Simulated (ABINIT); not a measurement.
# Band structure of PtSeS

PtSeS, trigonal, space group P3m1 (No. 156), with a = 3.682 Å and c = 5.426 Å. These bands were computed with LDA in ABINIT (a plane-wave cutoff of 1306 eV). Dots are the computed points. Zero is the top of the valence band.

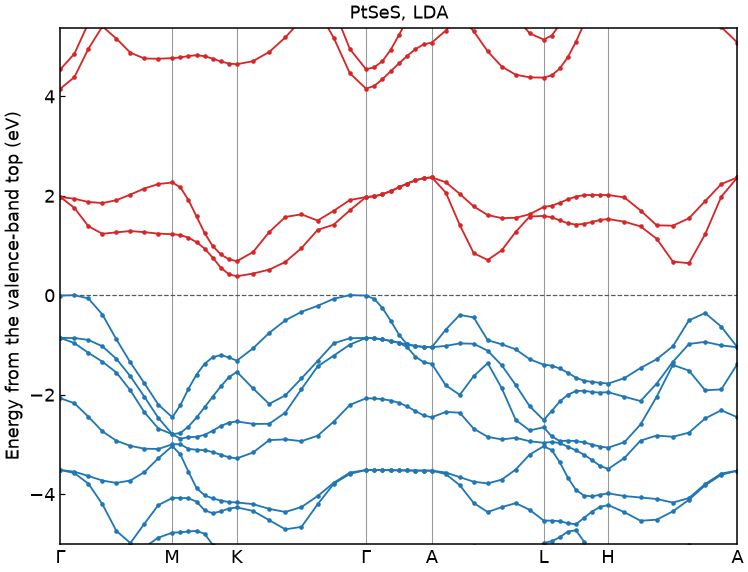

**Where on the path is the highest filled state?** Between Γ and K (about 12 % of the way from Γ).

**Where is the bottom of the conduction band?** At K.

**Is the gap on this path direct, and how large is it?** Indirect, 0.38 eV; the smallest vertical gap is 1.15 eV.

No spin–orbit coupling is included, which for Pt changes the bands noticeably. The structure is taken as given: this run doesn't tell whether it is the form that the compound takes at room conditions.

Measured cost of this study's runs, whether or not they are used above (ABINIT, LDA, PtSeS, 3 atoms, cutoff 48 Ha), all on 4 MPI ranks of Arm Neoverse V1, shared host:

| run | k-mesh | wall time |
| --- | --- | --- |
| SCF | 6×6×4 | 72 s |
| bands | – | 92 s |

Each time is that of one step. Some steps read the files of earlier runs, which need not all be listed here.
